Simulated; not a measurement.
# Bi2Te3 (Tellurobismuthite, R-3m): zone-centre modes under pressure, part 2 of 3

Wanted: Grüneisen parameters and pressure coefficients of the modes of Bi2Te3 (Tellurobismuthite, R-3m).

DFT PBEsol+D3(BJ), scalar-relativistic, plane waves, PAW; PAW set soft_1.

So far: The structure; Relaxation.

### Step 3. Tight relaxation

Phonons need small forces and stress, so the relaxation is finished with tight tolerances on 9×9×9 k points.

The input, input.yaml:

```yaml
crystal:
  lattice:
    - [2.1578921151, 1.2458595935, 9.8737487345]
    - [-2.1578921151, 1.2458595935, 9.8737487345]
    - [0.0, -2.4917191871, 9.8737487345]
  atoms:
    - { symbol: Te, position: [1.0, 0.0, 0.0] }
    - { symbol: Te, position: [0.2073989951, 0.2073989951, 0.2073989951] }
    - { symbol: Te, position: [0.7926010049, 0.7926010049, 0.7926010049] }
    - { symbol: Bi, position: [0.4007287574, 0.4007287574, 0.4007287574] }
    - { symbol: Bi, position: [0.5992712426, 0.5992712426, 0.5992712426] }
kpoints:
  mp_grid: { grid: [9, 9, 9] }
hamiltonian:
  xc: pbesol
  dispersion: d3bj
  pseudopotentials: { kind: paw, paw: { folder: soft_1 }, xc_functional: pbe }
scf:
  occupations: { method: gaussian, width: 0.01 }
output:
  forces: true
  stress: true
  eigenvalues: true
relax:
  adjacent_minimum: "off"
  f_tol: 0.001
  max_steps: 60
  cell: { stress_tol: 0.01 }
```

On the command line:

```
$ dft run input.yaml --threads 8 --pin off --max-ram 16384MiB --backend cpu --events-out ev --progress --plain --runs-dir out
```

Numbers of over 12 decimals in the logs are rounded to 6 here.

What it wrote:

```text
[...]
Crystal: 5 atoms, lattice volume = 159.269 Å³
Basis set: ecut = 420 eV, 3129 PW (Γ), FFT grids on a1−a3, a2−a3, a3, exchange–correlation on 60×60×144 points (8 copies of the dense FFT grid, shifted against one another)
Bands: 47, of which v1, the nominal top of the filled ones, is band 39 counted from 1 (38 counted from 0)
Symmetry: 12 space group operations
[...]
cell:  # Å, volume = 159.2693 Å³
    - [2.157892, 1.245860, 9.873749]
    - [-2.157892, 1.245860, 9.873749]
    - [0.0, -2.491719, 9.873749]
  atoms:
    - { symbol: Te, position: [1.0, 1.1102230246251565e-16, 1.1102230246251565e-16] }
    - { symbol: Te, position: [0.207399, 0.207399, 0.207399] }
    - { symbol: Te, position: [0.792601, 0.792601, 0.792601] }
    - { symbol: Bi, position: [0.400729, 0.400729, 0.400729] }
    - { symbol: Bi, position: [0.599271, 0.599271, 0.599271] }
[key lines of the parts left out:]
SCF converged after 7 iterations
Free energy (F): -45197.125502 eV
Fermi energy:    10.302494 eV
P = ⅓ Tr σ = -0.0026 GPa (-0.026 kbar)
```

Wall time 12 s (8 threads of Arm Neoverse V1, shared host); peak memory 0.91 GiB.

Little changed from the start: no atom moved by 0.005 Å and no cell edge by 0.1 %.

The largest force component left is 0.79 meV/Å and the pressure is -0.003 GPa, within the tolerances set. The cell now holds 31.85 Å³/atom.

### Step 4. Zone-centre response at rest

The force constants come from the linear response of the density to a displacement.

The modes at rest are the reference of the series.

input.yaml, as its differences from that of step 3:

```diff
@@ -20,9 +20,4 @@
 output:
-  forces: true
-  stress: true
   eigenvalues: true
-relax:
-  adjacent_minimum: "off"
-  f_tol: 0.001
-  max_steps: 60
-  cell: { stress_tol: 0.01 }
+phonons:
+  method: dfpt
```

What it wrote:

```text
[...]
Crystal: 5 atoms, lattice volume = 159.269 Å³
Basis set: ecut = 420 eV, 3129 PW (Γ), exchange–correlation on 144×144×144 points (8 copies of the dense FFT grid, shifted against one another)
Bands: 47, of which v1, the nominal top of the filled ones, is band 39 counted from 1 (38 counted from 0)
Symmetry: 12 space group operations
k-points: 205 of 729 (irreducible under 2 space group operations, time reversal used)
[...]
SCF iter   1: F=—  HF=-45197.226912 eV  |F-HF|=—  |Δ(HF+E_count)|=         —  Δρ=1.45e-2  dr2=4.96e-1  ethr=3.10e-3  ⟨swp⟩=10.0  Hψ=43591  notcnv=0
[...]
SCF iter  11: F=-45197.125502 eV  HF=-45197.125502 eV  |F-HF|=1.46e-11  |Δ(HF+E_count)|=  1.46e-11  Δρ=3.78e-8  dr2=4.07e-12  ethr=1.00e-12  ⟨swp⟩=13.3  Hψ=52586  notcnv=0
SCF 1 converged in 11 iterations: F = -45197.125502 eV  dr2 = 4.07e-12
[...]
DFPT response loops at Γ: preconditioner auto → Resta (q_TF=auto, 2.422 Å⁻¹)  ε∞=18.3 (no band partly filled); β = 1.00, the filter's whole step (`scf.mixing.beta` (0.50) is not read by the response loops at its default; to damp them type it under 1.00, their step now; it binds the ground state too); Broyden in place of MSR1
SCF converged after 11 iterations
Free energy (F): -45197.125502 eV
[...]
Internal energy: -45197.125502 eV  (E = F + TS)
E sigma→0 (E₀):  -45197.125502 eV
Fermi energy:    10.302494 eV
[...]
--- Band table (eV; the first three rows and the last of 205) ---
  k-point 0: bands = [... 35 lower, 8.2915, 9.2271, 9.2271, 10.2127, 10.3922, 10.6592, 10.6592, 12.1869, ... 4 higher]
  k-point 1: bands = [... 35 lower, 8.6884, 8.8360, 9.2592, 9.2768, 11.2746, 11.2975, 11.6390, 12.0274, ... 4 higher]
  k-point 2: bands = [... 35 lower, 8.1257, 9.0407, 9.3032, 9.6469, 11.1750, 11.5561, 11.6616, 12.5025, ... 4 higher]
  k-point 204: bands = [... 35 lower, 8.2142, 9.2947, 9.2974, 9.9017, 10.7820, 11.0022, 11.2629, 12.3184, ... 4 higher]
--- Phonons (Γ-DFPT): 6 representative perturbations + reference, on 205 of 729 k-points (Σ response iterations 18) ---
  k mesh reduced under 2 symmetry operations, with k and −k counted as one. Each operation leaves every solved perturbation unchanged. A smaller set is not used because it would not reduce the number of displacements times k-points to solve
  ASR residual: 2.370e-4 → 0.000e0 eV/Å²; symmetrization residual: 1.032e-4 eV/Å²
  pairwise dispersion correction: d3bj (s6 = 1.0, s8 = 2.9491, a1 = 0.4466, a2_bohr = 6.1742), with the weights of each atom's references fixed at the reference crystal's, and the forces and stress that the weights' published response gives there kept as a pressure on the atom's counted neighbours (hamiltonian.dispersion)
  ASR residual per site (eV/Å²): 2.37e-4 4.57e-5 4.57e-5 9.15e-5 9.15e-5
  Γ frequencies (cm⁻¹): 0.00 0.00 0.00 45.95 45.95 70.60 77.79 77.79 103.02 103.02 108.35 117.42 117.42 132.23 144.84
  non-analytic LO–TO correction: not included (Born effective charges unavailable; polar crystals: no LO–TO splitting at Γ)
```

Wall time 6.3 min (8 threads); peak memory 4.8 GiB; 49 min of CPU time.

In the SCF lines HF is the Harris–Foulkes energy and dr2 the Hartree energy of the density residual, in eV; the loop may stop once dr2 is under the threshold and the program's other checks hold. Hψ counts applications of the Hamiltonian.

Numbers from this step:

| Property | Result |
| --- | --- |
| sum-rule residual before enforcement | 2.37e-4 eV/Å² |
| point group | -3m |
| highest optical mode at the zone centre (no LO-TO term) | 144.8 cm⁻¹ |
| lowest optical zone-centre mode | 45.95 cm⁻¹ |

Without the LO-TO term. Patterns of degenerate modes are one choice out of their space. Modes at Γ, with each element's share of the kinetic energy:

| mode | frequency (cm⁻¹) | symmetry | Te % | Bi % |
| --- | --- | --- | --- | --- |
| 1 | 0.0 | acoustic | 48 | 52 |
| 2 | 0.0 | acoustic | 48 | 52 |
| 3 | 0.0 | acoustic | 48 | 52 |
| 4 | 46.0 | Eg | 26 | 74 |
| 5 | 46.0 | Eg | 26 | 74 |
| 6 | 70.6 | A1g | 43 | 57 |
| 7 | 77.8 | Eu | 57 | 43 |
| 8 | 77.8 | Eu | 57 | 43 |
| 9 | 103.0 | Eu | 95 | 5 |
| 10 | 103.0 | Eu | 95 | 5 |
| 11 | 108.3 | A2u | 91 | 9 |
| 12 | 117.4 | Eg | 74 | 26 |
| 13 | 117.4 | Eg | 74 | 26 |
| 14 | 132.2 | A2u | 61 | 39 |
| 15 | 144.8 | A1g | 57 | 43 |

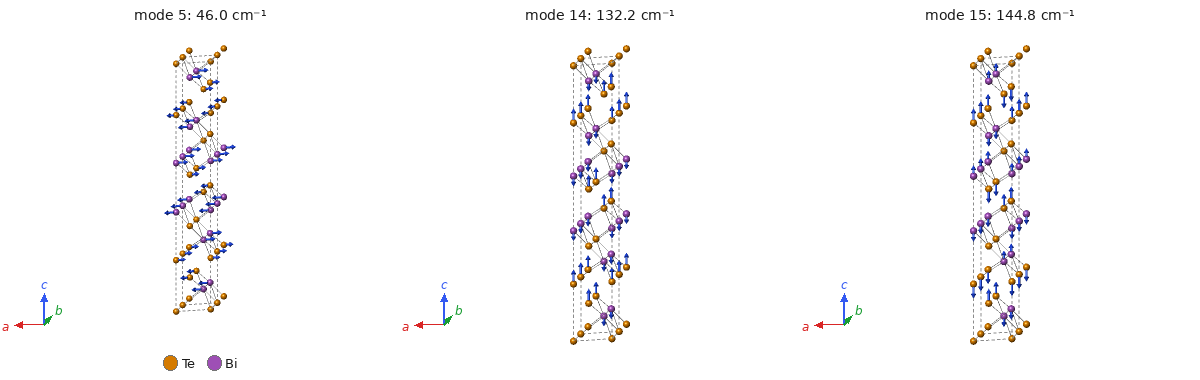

Displacement patterns of modes 5, 14 and 15 at Γ; arrows are exaggerated. Bonds to atoms that aren't drawn are left out. 1×2×1 conventional cells are drawn. Some periodic images of atoms are drawn too.

Before it was imposed, the acoustic sum rule was missed by 2.4e-4 eV/Å². Small misses are needed for a sound result but don't prove that mesh and cutoff are converged. The lowest optical mode is real, 46.0 cm⁻¹.

### Step 5. A member of the series: 1.06 times the volume at rest

The cell is set to 1.06 times the volume at rest, and shape and atoms relax at that volume.

input.yaml, the sections that differ from step 4:

```yaml
crystal:
  lattice:
    - [2.1975715089, 1.2687685022, 10.0916309694]
    - [-2.1975715089, 1.2687685022, 10.0916309694]
    - [0.0, -2.5375370045, 10.0916309694]
  atoms:
    - { symbol: Te, position: [1.0, 0.0, 0.0] }
    - { symbol: Te, position: [0.2091699249, 0.2091699249, 0.2091699249] }
    - { symbol: Te, position: [0.7908300751, 0.7908300751, 0.7908300751] }
    - { symbol: Bi, position: [0.4001607476, 0.4001607476, 0.4001607476] }
    - { symbol: Bi, position: [0.5998392524, 0.5998392524, 0.5998392524] }
output:
  forces: true
  stress: true
  eigenvalues: true
relax:
  adjacent_minimum: "off"
  f_tol: 0.001
  max_steps: 60
  cell: { stress_tol: 0.01, fix: [volume] }
# kpoints, hamiltonian, scf: as in step 4
# phonons: removed
```

What it wrote:

```text
[...]
Crystal: 5 atoms, lattice volume = 168.825 Å³
Basis set: ecut = 420 eV, 3327 PW (Γ), FFT grids on a1−a3, a2−a3, a3, exchange–correlation on 60×60×144 points (8 copies of the dense FFT grid, shifted against one another)
Bands: 47, of which v1, the nominal top of the filled ones, is band 39 counted from 1 (38 counted from 0)
Symmetry: 12 space group operations
[...]
cell:  # Å, volume = 168.8255 Å³
    - [2.193859, 1.266625, 10.125812]
    - [-2.193859, 1.266625, 10.125812]
    - [0, -2.533250, 10.125812]
  atoms:
    - { symbol: Te, position: [1.0, 5.551115123125783e-17, 5.551115123125783e-17] }
    - { symbol: Te, position: [0.210300, 0.210300, 0.210300] }
    - { symbol: Te, position: [0.789700, 0.789700, 0.789700] }
    - { symbol: Bi, position: [0.399723, 0.399723, 0.399723] }
    - { symbol: Bi, position: [0.600277, 0.600277, 0.600277] }
[key lines of the parts left out:]
SCF converged after 6 iterations
Free energy (F): -45197.052039 eV
Fermi energy:    9.295600 eV
P = ⅓ Tr σ = -2.2483 GPa (-22.483 kbar)
```

The job ended after 37 s (8 threads; peak memory 0.96 GiB; 4.7 min of CPU time).

The steps of the relaxation:

| step | energy less that of the first step (eV) | largest force component (eV/Å) | pressure (GPa) | volume (Å³) |
| --- | --- | --- | --- | --- |
| 1 | 0.0000 | 0.1163 | -2.58 | 168.83 |
| 2 | -0.0022 | 0.0581 | -2.25 | 168.83 |
| 3 | -0.0031 | 0.0036 | -2.29 | 168.83 |
| 4 | -0.0032 | 0.0047 | -2.26 | 168.83 |
| 5 | -0.0032 | 0.0021 | -2.25 | 168.83 |
| 6 | -0.0032 | 0.0001 | -2.25 | 168.83 |
| 7* | -0.0032 | 0.0001 | -2.25 | 168.83 |

Relaxation steps marked * repeat the geometry before them on a plane-wave basis chosen anew for their cell, so energy and pressure can jump there.

Forces are held to the 12 operations that the run works with; a distortion that breaks them can't arise in this run.

| conventional cell, symmetrised | before | after | change |
| --- | --- | --- | --- |
| a (Å) | 4.395 | 4.388 | -0.2 % |
| b (Å) | 4.395 | 4.388 | -0.2 % |
| c (Å) | 30.275 | 30.377 | +0.3 % |
| volume (Å³/atom) | 33.77 | 33.77 | -0.0 % |

The atoms that moved most (Å, as changes of fractional coordinates times the final cell):

| atom | dx | dy | dz | length |
| --- | --- | --- | --- | --- |
| Te2 | 0.000 | 0.000 | 0.034 | 0.034 |
| Te3 | 0.000 | 0.000 | -0.034 | 0.034 |
| Bi4 | 0.000 | 0.000 | -0.013 | 0.013 |
| Bi5 | 0.000 | 0.000 | 0.013 | 0.013 |

Final coordinates:

```xyz
5
Lattice="2.1939 1.2666 10.1258 -2.1939 1.2666 10.1258 0.0000 -2.5333 10.1258" Properties=species:S:1:pos:R:3 pbc="T T T"
Te    2.1939    1.2666   10.1258
Te    0.0000    0.0000    6.3884
Te    0.0000    0.0000   23.9891
Bi    0.0000    0.0000   12.1426
Bi    0.0000    0.0000   18.2349
```

This step gave:

* pressure: -2.248 GPa
* gap on the k-mesh: 0.2234 eV
* volume per atom: 33.77 Å³

The largest force component left is 0.13 meV/Å, at a pressure of -2.25 GPa.

### Step 6. Zone-centre modes of the member: 1.06 times the volume at rest

The zone-centre modes follow for 1.06 times the volume at rest.

input.yaml, the sections that differ from step 5:

```yaml
crystal:
  lattice:
    - [2.1938592804, 1.2666252461, 10.1258119544]
    - [-2.1938592804, 1.2666252461, 10.1258119544]
    - [0.0, -2.5332504922, 10.1258119544]
  atoms:
    - { symbol: Te, position: [1.0, 0.0, 0.0] }
    - { symbol: Te, position: [0.2102998039, 0.2102998039, 0.2102998039] }
    - { symbol: Te, position: [0.7897001961, 0.7897001961, 0.7897001961] }
    - { symbol: Bi, position: [0.3997233114, 0.3997233114, 0.3997233114] }
    - { symbol: Bi, position: [0.6002766886, 0.6002766886, 0.6002766886] }
output:
  eigenvalues: true
phonons:
  method: dfpt
# kpoints, hamiltonian, scf: as in step 5
# relax: removed
```

What it wrote:

```text
[...]
Crystal: 5 atoms, lattice volume = 168.825 Å³
Basis set: ecut = 420 eV, 3333 PW (Γ), exchange–correlation on 144×144×144 points (8 copies of the dense FFT grid, shifted against one another)
Bands: 47, of which v1, the nominal top of the filled ones, is band 39 counted from 1 (38 counted from 0)
Symmetry: 12 space group operations
k-points: 205 of 729 (irreducible under 2 space group operations, time reversal used)
[...]
SCF iter   1: F=—  HF=-45197.178553 eV  |F-HF|=—  |Δ(HF+E_count)|=         —  Δρ=1.49e-2  dr2=5.89e-1  ethr=3.10e-3  ⟨swp⟩=10.2  Hψ=44072  notcnv=0
[...]
SCF iter  11: F=-45197.052039 eV  HF=-45197.052039 eV  |F-HF|=2.18e-11  |Δ(HF+E_count)|=  1.46e-11  Δρ=3.59e-8  dr2=3.87e-12  ethr=1.00e-12  ⟨swp⟩=13.4  Hψ=53314  notcnv=0
SCF 1 converged in 11 iterations: F = -45197.052039 eV  dr2 = 3.87e-12
[...]
SCF converged after 11 iterations
Free energy (F): -45197.052039 eV
[...]
Internal energy: -45197.052039 eV  (E = F + TS)
E sigma→0 (E₀):  -45197.052039 eV
Fermi energy:    9.295600 eV
[...]
--- Band table (eV; the first three rows and the last of 205) ---
  k-point 0: bands = [... 35 lower, 7.4861, 8.3142, 8.3142, 9.1839, 9.4073, 9.8460, 9.8460, 11.1049, ... 4 higher]
  k-point 1: bands = [... 35 lower, 7.8396, 8.0721, 8.3201, 8.3984, 10.2084, 10.3698, 10.6238, 10.9856, ... 4 higher]
  k-point 2: bands = [... 35 lower, 7.3628, 8.1926, 8.3240, 8.6827, 10.2244, 10.5849, 10.7374, 11.5324, ... 4 higher]
  k-point 204: bands = [... 35 lower, 7.3523, 8.3814, 8.4265, 8.9209, 9.7968, 10.1564, 10.3025, 11.2392, ... 4 higher]
[...]
ASR residual: 2.765e-4 → 0.000e0 eV/Å²; symmetrization residual: 9.251e-5 eV/Å²
[...]
ASR residual per site (eV/Å²): 2.76e-4 5.28e-5 5.28e-5 1.03e-5 1.03e-5
[...]
```

The job ended after 6.5 min (8 threads; peak memory 5.1 GiB).

This step gave:

```yaml
sum_rule_residual_before_enforcement: 2.76e-4 eV/Å²
highest_optical_mode_at_the_zone_centre_no_lo_to_term: 138.2 cm⁻¹
lowest_optical_zone_centre_mode: 40.11 cm⁻¹
```

Without the LO-TO term. Patterns of degenerate modes are one choice out of their space. Modes at Γ, with each element's share of the kinetic energy:

| mode | frequency (cm⁻¹) | symmetry | Te % | Bi % |
| --- | --- | --- | --- | --- |
| 1 | 0.0 | acoustic | 48 | 52 |
| 2 | 0.0 | acoustic | 48 | 52 |
| 3 | 0.0 | acoustic | 48 | 52 |
| 4 | 40.1 | Eg | 29 | 71 |
| 5 | 40.1 | Eg | 29 | 71 |
| 6 | 59.8 | A1g | 47 | 53 |
| 7 | 68.6 | Eu | 57 | 43 |
| 8 | 68.6 | Eu | 57 | 43 |
| 9 | 99.3 | Eu | 95 | 5 |
| 10 | 99.3 | Eu | 95 | 5 |
| 11 | 103.3 | A2u | 92 | 8 |
| 12 | 109.2 | Eg | 71 | 29 |
| 13 | 109.2 | Eg | 71 | 29 |
| 14 | 128.2 | A2u | 60 | 40 |
| 15 | 138.2 | A1g | 53 | 47 |

Without the LO-TO term the lowest optical mode is real, 40.1 cm⁻¹, and the highest lies at 138.2 cm⁻¹.

Between step 4 and this run (volume ratio 1.06) the value for the highest optical mode at the zone centre (no LO-TO term) moves from 145 cm⁻¹ to 138 cm⁻¹ (-5 %).

### Step 7. Relaxation of a member: 0.92 times the volume at rest

The cell is set to 0.92 times the volume at rest, and shape and atoms relax at that volume.

input.yaml, the sections that differ from step 6:

```yaml
crystal:
  lattice:
    - [2.0948966833, 1.2094891639, 9.6383820359]
    - [-2.0948966833, 1.2094891639, 9.6383820359]
    - [0.0, -2.4189783282, 9.6383820359]
  atoms:
    - { symbol: Te, position: [1.0, 0.0, 0.0] }
    - { symbol: Te, position: [0.2054756088, 0.2054756088, 0.2054756088] }
    - { symbol: Te, position: [0.7945243912, 0.7945243912, 0.7945243912] }
    - { symbol: Bi, position: [0.4011376951, 0.4011376951, 0.4011376951] }
    - { symbol: Bi, position: [0.5988623049, 0.5988623049, 0.5988623049] }
output:
  forces: true
  stress: true
  eigenvalues: true
relax:
  adjacent_minimum: "off"
  f_tol: 0.001
  max_steps: 60
  cell: { stress_tol: 0.01, fix: [volume] }
# kpoints, hamiltonian, scf: as in step 6
# phonons: removed
```

What it wrote:

```text
[...]
Crystal: 5 atoms, lattice volume = 146.528 Å³
Basis set: ecut = 420 eV, 2823 PW (Γ), FFT grids on a1−a3, a2−a3, a3, exchange–correlation on 60×60×144 points (8 copies of the dense FFT grid, shifted against one another)
Bands: 47, of which v1, the nominal top of the filled ones, is band 39 counted from 1 (38 counted from 0)
Symmetry: 12 space group operations
[...]
cell:  # Å, volume = 146.5278 Å³
    - [2.091940, 1.207782, 9.665648]
    - [-2.091940, 1.207782, 9.665648]
    - [0, -2.415564, 9.665648]
  atoms:
    - { symbol: Te, position: [1.0, 5.551115123125783e-17, 0.0] }
    - { symbol: Te, position: [0.204956, 0.204956, 0.204956] }
    - { symbol: Te, position: [0.795044, 0.795044, 0.795044] }
    - { symbol: Bi, position: [0.401208, 0.401208, 0.401208] }
    - { symbol: Bi, position: [0.598792, 0.598792, 0.598792] }
[key lines of the parts left out:]
SCF converged after 10 iterations
Free energy (F): -45196.940918 eV
Fermi energy:    11.891102 eV
P = ⅓ Tr σ = 5.0724 GPa (50.724 kbar)
```

Elapsed: 24 s, on 8 threads; peak memory 0.88 GiB; 3.1 min of CPU time.

Relaxation path:

| step | energy less that of the first step (eV) | largest force component (eV/Å) | pressure (GPa) | volume (Å³) |
| --- | --- | --- | --- | --- |
| 1 | 0.0000 | 0.1262 | 5.28 | 146.53 |
| 2 | -0.0001 | 0.1283 | 4.89 | 146.53 |
| 3 | -0.0021 | 0.0015 | 5.07 | 146.53 |
| 4 | -0.0021 | 0.0002 | 5.07 | 146.53 |
| 5* | -0.0021 | 0.0002 | 5.07 | 146.53 |

Relaxation steps marked * repeat the geometry before them on a plane-wave basis chosen anew for their cell, so energy and pressure can jump there.

Forces are held to the 12 operations that the run works with; a distortion that breaks them can't arise in this run.

| conventional cell, symmetrised | before | after | change |
| --- | --- | --- | --- |
| a (Å) | 4.190 | 4.184 | -0.1 % |
| b (Å) | 4.190 | 4.184 | -0.1 % |
| c (Å) | 28.915 | 28.997 | +0.3 % |
| volume (Å³/atom) | 29.31 | 29.31 | +0.0 % |

The atoms that moved most (Å, as changes of fractional coordinates times the final cell):

| atom | dx | dy | dz | length |
| --- | --- | --- | --- | --- |
| Te3 | 0.000 | 0.000 | 0.015 | 0.015 |
| Te2 | 0.000 | 0.000 | -0.015 | 0.015 |

The relaxed structure:

```xyz
5
Lattice="2.0919 1.2078 9.6656 -2.0919 1.2078 9.6656 0.0000 -2.4156 9.6656" Properties=species:S:1:pos:R:3 pbc="T T T"
Te    2.0919    1.2078    9.6656
Te    0.0000    0.0000    5.9431
Te    0.0000    0.0000   23.0538
Bi    0.0000    0.0000   11.6338
Bi    0.0000    0.0000   17.3632
```

This step gave:

```yaml
pressure: 5.072 GPa
gap_on_the_k_mesh: 0.1924 eV
volume_per_atom: 29.31 Å³
```

The largest force component left is 0.24 meV/Å, at a pressure of 5.07 GPa.

(Part 2 of 3 ends here.)

[Logs are printed without paths, hosts, clocks, repeated set-up lines and the standing remarks that a program may print on its own settings, such as how far it seeks lower states.]

[Hosts, paths, dates, database ids (printed as entryN), source tags and the programs' standing remarks are cut or masked in the printed files.]
